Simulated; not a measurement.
# Charge state 0 of H_O in CaO (Fm-3m), part 2 of 2

One charge state (0) of a hydrogen on a lattice site in CaO (Fm-3m), run in a cell of 54 host atoms with 1 O taken out and 1 H put in.

Plane-wave PAW DFT, r2SCAN; relaxation and single points of a defect supercell.

So far: Starting point; Relaxation, r2SCAN.

## (3) Single point

Level of this step: plane-wave PAW DFT, r2SCAN; single point of a neutral defect supercell on the structure relaxed with r2SCAN; PAW set soft_1.

Defect states can disperse in a cell of this size, so the energy is taken again at a 2×2×2 shifted mesh, on the relaxed structure. This run also reports how far each state near the gap is spread, and the spin density at the nuclei.

The sampling is now a 2×2×2 shifted mesh.

Input file q0_M1.point/input.yaml:

```yaml
crystal:
  checkpoint: "../q0_M1.relax.run"
  host: checkpoint
basis:
  ecutwfc: 500
  xc_grid: 2
hamiltonian:
  xc: r2scan
  pseudopotentials: { kind: paw, paw: { folder: soft_1 } }
kpoints:
  mp_grid: { grid: [2, 2, 2], shift: [0.5, 0.5, 0.5] }
magnetization:
  spin_polarized: true
  initial_magnetization: 1
  spin_locking: { lock_magnetization: hard }
scf:
  occupations: { method: fermi_dirac, width: 0.01 }
  max_iter: 100
output:
  forces: true
  eigenvalues: true
  charged_corrections:
    epsilon: 3.85
    static_epsilon: 16.67
    defect_position: [0.5, 0.5, 0.5]
  eigenstates: { localisation: true }
  populations: true
  efg: {}
checkpoint:
  read: "../q0_M1.relax.run"
  write: "../q0_M1.point.run"
  compress: false
  write_wavefunctions: false
  write_every: 100000
```

Command:

```sh
dft run input.yaml --threads 4 --pin off --max-ram 15073MiB --backend cpu --events-out ev --progress --plain --runs-dir out
```

Numbers of over 12 decimals in the logs are rounded to 6 here.

The program printed:

```text
[...]
crystal.checkpoint: the structure is that of <dir>, a `relax` run, at its step 6: its result, under r2scan at a charge of 0 e; 54 atoms read, 0 with a starting moment; crystal.structure_sha256 for this input is
[...]
Crystal: 54 atoms, lattice volume = 744.345 Å³
Basis set: ecut = 500 eV, 18883 PW (Γ), exchange–correlation on 150×150×150 points (8 copies of the dense FFT grid, shifted against one another)
Bands: 268, of which v1, the nominal top of the filled ones, is band 214 counted from 1 (213 counted from 0)
Symmetry: 1 space group operations
[...]
k-points: 4 of 8 (time reversal used)
[...]
Stability of the state it starts from, as read at its close in the collinear treatment: not read, because the mixer in use, unlike msr1, does not test its closes by its own steps (another_mixer); its run was given moments
Starting moments: Σ|m| = 1 μB on 54 of 54 sites; this step starts from the density that it was given
[...]
SCF iter  10: F=-64083.762796 eV  HF=-64083.762796 eV  |F-HF|=5.75e-9  |Δ(HF+E_count)|=   6.47e-9  Δρ=1.02e-6 (↑9.99e-7 ↓1.02e-6)  dr2=1.35e-8  dr2_τ=5.37e-10  dr2_m=9.13e-11  M=1.000 μB ∫|m|=1.129 μB  ethr=9.73e-12  ⟨swp⟩=3.0  Hψ=4210  notcnv=0
SCF 1 converged in 10 iterations: F = -64083.762796 eV  dr2 = 1.35e-8
[...]
this state was not tested for a lower state beside it, because the mixer in use, unlike msr1, does not test its closes by its own steps (another_mixer; see scf.mixing.algorithm and scf.lower_state_search)
SCF converged after 10 iterations
Magnetization: 1.0000 μB (214.0000 up, 213.0000 down)
Absolute magnetization: 1.1304 μB (∫|ρ↑−ρ↓|, with the PAW one-centre terms)
[...]
Per-site moments (μB) at R_I (Å): [(0.017646, 0.990980), (-0.000732869, 0.986587), (0.013899, 0.986704), [... 51 left out ...]
Free energy (F): -64083.762796 eV
[...]
Internal energy: -64083.760603 eV  (E = F + TS)
E sigma→0 (E₀):  -64083.761699 eV
Entropy (-TS):   -0.002193 eV (-0.041 meV/atom)
Fermi energy:    11.888662 (↑ 11.988035, ↓ 9.523391) eV
[...]
--- Forces (eV/Å), atoms counted from 1 ---
  atom   1  Ca    -0.00101449     0.00179886     0.00123284
  atom   2  O     -0.02028139    -0.02397287    -0.02360850
  [... 9 atoms left out ...]
  atom  12  O     -0.01552790     0.00217438     0.01492526
  [... 3 atoms left out ...]
  atom  16  O     -0.01648475     0.01636488     0.00030501
  [... 11 atoms left out ...]
  atom  28  H     -0.00114686     0.00185381     0.00071532
  atom  29  Ca     0.03920864     0.03961050    -0.04684929
  [... 2 atoms left out ...]
  atom  32  O     -0.00237994     0.01672420    -0.01486637
  atom  33  Ca     0.04000170    -0.04713598     0.03954475
  [... 1 atom left out ...]
  atom  35  Ca     0.05029870    -0.03883950    -0.04001261
  [... 9 atoms left out ...]
  atom  45  Ca    -0.04299984     0.03824775     0.03884021
  [... 1 atom left out ...]
  atom  47  Ca    -0.03796115     0.04258001    -0.03897337
  [... 3 atoms left out ...]
  atom  51  Ca    -0.03778421    -0.03782245     0.04539178
  [... 3 atoms left out ...]
  max |Σ_I F_I| component: 5.59e-2 eV/Å
--- PAW observables at the nuclei: V_zz in 10²¹ V/m², potentials from the cell's mean, atoms counted from 1 ---
  [... 22 lines on atoms farther from the defect left out ...]
  atom  12  O  V_zz =    +0.525179   η = 0.4458   by run symmetry: allowed
            electrostatic potential = -624.664210 V   contact ρ = 2155.204848 e/Å³   contact ρ_s (e/Å³): all electrons -0.010404, valence -0.015036
  [... 6 lines on atoms farther from the defect left out ...]
  atom  16  O  V_zz =    +0.525571   η = 0.4476   by run symmetry: allowed
[...]
atom  28  H  V_zz =    -0.010287   η = 0.0181   by run symmetry: allowed
[...]
atom  29  Ca V_zz =    +2.705386   η = 0.0152   by run symmetry: allowed
[...]
atom  32  O  V_zz =    +0.523423   η = 0.4418   by run symmetry: allowed
[...]
atom  33  Ca V_zz =    +2.694906   η = 0.0160   by run symmetry: allowed
[...]
atom  35  Ca V_zz =    +2.700577   η = 0.0160   by run symmetry: allowed
[...]
atom  45  Ca V_zz =    +2.711893   η = 0.0137   by run symmetry: allowed
[...]
atom  47  Ca V_zz =    +2.714624   η = 0.0144   by run symmetry: allowed
[...]
atom  51  Ca V_zz =    +2.705667   η = 0.0151   by run symmetry: allowed
[...]
--- Band table (eV; the first three rows and the last of 8) ---
[...]
[... further k-points left out ...]
--- Löwdin populations: 54 sites ---
  site symbol       q [e]    m [muB]
     0     Ca      8.3316     0.0013
     1      O      7.3668    -0.0017
  [... 9 atoms left out ...]
    11      O      7.3652    -0.0018
  [... 3 atoms left out ...]
    15      O      7.3652    -0.0018
  [... 11 atoms left out ...]
    27      H      1.6596    -0.0013
    28     Ca      8.3440     0.0025
  [... 2 atoms left out ...]
    31      O      7.3652    -0.0018
    32     Ca      8.3440     0.0025
  [... 1 atom left out ...]
    34     Ca      8.3441     0.0025
  [... 9 atoms left out ...]
    44     Ca      8.3439     0.0025
  [... 1 atom left out ...]
    46     Ca      8.3439     0.0025
  [... 3 atoms left out ...]
    50     Ca      8.3440     0.0025
  [... 3 atoms left out ...]
  spilling = 0.020452 (of n_electrons = 427.000000)
```

Run time: 4.1 min. Hardware: 4 threads of Arm Neoverse V1, shared host; peak memory 5.3 GiB.

Reading the cycles: dr2 is the Hartree energy of the density residual (eV), the measure of convergence; HF is the Harris–Foulkes estimate of the energy, which meets the free energy F at convergence.

Under r2SCAN at a 2×2×2 shifted mesh the largest force component on this structure is 0.07 eV/Å.

From eigenstates.tsv, first k-point; energies on the run's zero. The participation number counts the atoms that a state is spread over, of 54; bands count from 0.

```
spin  band  energy (eV)  occupation  participation  largest share on  share
down   207        6.982        1.00           21.0                O4   0.09
down   208        6.983        1.00           21.0               O20   0.09
down   209        7.006        1.00           19.6               O20   0.08
down   210        7.122        1.00           25.5               O20   0.06
down   211        7.243        1.00           24.1               O20   0.06
down   212        7.243        1.00           24.1               O20   0.06
down   213       12.028        0.00           43.6               Ca1   0.04
down   214       12.058        0.00           46.0               Ca1   0.03
down   215       12.058        0.00           46.0              Ca15   0.03
down   216       12.501        0.00           40.2               H28   0.05
down   217       12.512        0.00           45.0              Ca31   0.03
  up   208        6.983        1.00           21.0               O20   0.09
  up   209        7.006        1.00           19.7               O20   0.08
  up   210        7.121        1.00           25.6               O20   0.06
  up   211        7.245        1.00           24.1               O20   0.06
  up   212        7.245        1.00           24.1               O20   0.06
  up   213       11.969        0.87           43.1               Ca1   0.04
  up   214       12.014        0.07           46.0               Ca1   0.03
  up   215       12.015        0.07           46.0               Ca1   0.03
  up   216       12.443        0.00           39.5               H28   0.05
  up   217       12.470        0.00           45.1              Ca27   0.03
  up   218       12.470        0.00           45.1              Ca11   0.03
```

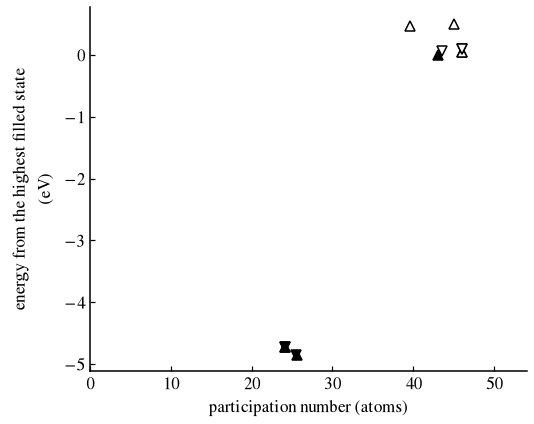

States next to the filling edge at the first k-point: energy against spread. Filled marks are occupied, open marks empty; triangles up and down are the spins.

Valence electrons by atom (Löwdin), nearest atoms first, with the excess over far atoms of the same element, which can also hold differences between inequivalent host sites (the log counts sites from 0):

```
atom  distance from the centre (Å)  electrons  excess
 H28                          0.00      1.660       -
Ca33                          2.49      8.344   0.009
Ca35                          2.49      8.344   0.009
Ca29                          2.49      8.344   0.009
Ca51                          2.49      8.344   0.009
Ca45                          2.49      8.344   0.009
Ca47                          2.49      8.344   0.009
 O16                          3.36      7.365   0.000
```

The atoms' spheres hold 0.35 of the 1 μB, none over 0.02 μB.

Isotropic hyperfine couplings from the contact spin densities (Fermi contact term with core polarisation, no dipolar part), the largest:

```
atom  isotope  distance from the centre (Å)  contact spin density (e/Å³)  A (MHz)
 H28       1H                          0.00                     -0.00719     -4.8
 Ca1     43Ca                          7.19                      -0.0386      1.7
Ca23     43Ca                          5.36                      -0.0334      1.5
Ca31     43Ca                          5.36                      -0.0335      1.5
Ca15     43Ca                          5.36                      -0.0334      1.5
Ca11     43Ca                          5.36                      -0.0333      1.5
Ca39     43Ca                          5.36                      -0.0333      1.5
Ca43     43Ca                          5.36                      -0.0333      1.5
Ca13     43Ca                          5.36                      -0.0326      1.5
 Ca3     43Ca                          5.36                      -0.0326      1.5
```

From the caveats of place-levels on the r2SCAN run of this state at a 2×2×2 shifted mesh, each cut to its opening words:

- charge 0 (1 μB): a band-filling correction moves a carrier to the host's band edge, which changes its energy by -0.106 eV
- charge 0 (1 μB): its alignment with the host at atomic sites is doubtful: the cell is too small to show whether the defect's potential has decayed: take a larger one
- charge 0 (1 μB): its moments are held at its close (magnetization.spin_locking), by a field of 0.090 eV a Bohr magneton, and its energy and levels are of the state that this [...]
- charge 0 (1 μB): flagged: stability check not made

## (4) Summary of results

| Property | Result |
| --- | --- |
| charge | 0 |
| total moment | 1.00 μB, locked in the input |
| energy gained in the first finished relaxation of this state as set up | 1.00 eV, from the randomly displaced start |
| largest displacement from the ideal sites | 0.09 Å |
| neighbours of H28 | Ca 2.49, Ca 2.49, Ca 2.49, Ca 2.49, Ca 2.49, Ca 2.49 Å |
| move of H28 off its site | 0.00 Å |
| states at the filling edge | filled in part |

What this shows: At charge 0 the cell relaxes by 1.00 eV from its start (a figure that depends in part on that start) in its first finished relaxation; after the last one (r2SCAN) atoms stand up to 0.09 Å from the ideal sites. place-levels (r2SCAN) holds charge 0 at 1 μB, and puts (+1/0) at 4.23 eV (with band filling) and (0/−1) at 4.24 eV (with band filling) above the valence top, with a gap of 4.20 eV. The energy fell by 0.996 eV from the randomly displaced start; against the sites as typed, Ca47 ends farthest off, by 0.09 Å, once the mean shift is taken out. Under r2SCAN at a 2×2×2 shifted mesh, some levels at the filling edge are filled in part, under a smearing of 0.01 eV. Under r2SCAN at a 2×2×2 shifted mesh, the place-levels run that reads this state adds a band-filling term of -0.11 eV, which it does where it finds carriers beyond a band edge of the host. Under r2SCAN the spin or a carrier reads as spread out; as far as it is, those hyperfine couplings shrink as the cell grows and aren't those of a centre alone. Limits: r2SCAN makes the gap too small and tends to spread out bound carriers.

[Logs are printed without paths, hosts, clocks, repeated set-up lines and the standing remarks that a program may print on its own settings, such as how far it seeks lower states.]

[Hosts, paths, dates, database ids (printed as entryN), source tags and the programs' standing remarks are cut or masked in the printed files.]

[A defect's name tells the site on which it was built; relaxed atoms can leave that site.]

[For some hosts the program warned that the k-mesh of the response run may be too coarse for force constants and the static dielectric constant; such warnings are not shown here.]
